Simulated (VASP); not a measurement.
# Band structure of Bi₂Pd

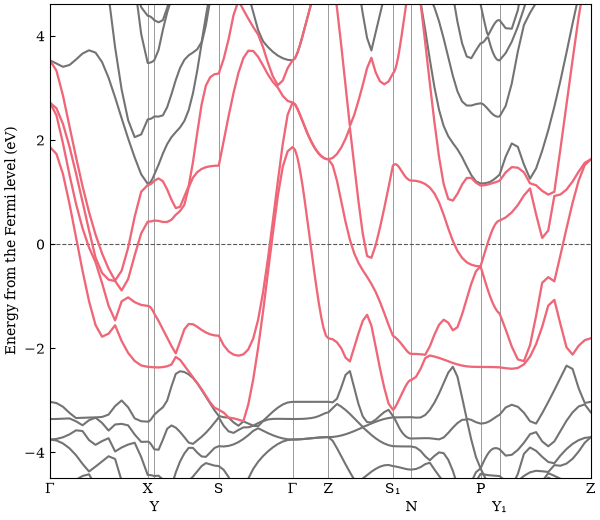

Urvantsevite (Bi₂Pd) in the tetragonal space group I4/mmm, with a = 3.270 Å and c = 12.627 Å. These bands were calculated in VASP with the r²SCAN functional (9 × 9 × 9 k-points). Zero is the Fermi level.

Four bands cross the Fermi level on these lines, so there is no gap. The lowest of them runs from −3.40 eV between S and Γ (about 33 % of the way from S) to 1.86 eV at Γ. Another, higher up, runs from −2.25 eV between Y₁ and Z (about 27 % of the way from Y₁) to 2.72 eV at Γ. The run leaves out spin–orbit coupling, which for Bi splits and shifts bands noticeably.

Run time: 7.7 min on 4 MPI ranks of AMD EPYC 7R13 (Zen 3), shared host (VASP, SCF and bands, r2SCAN, Bi2Pd, 3 atoms, k-mesh 9×9×9, cutoff 400 eV).
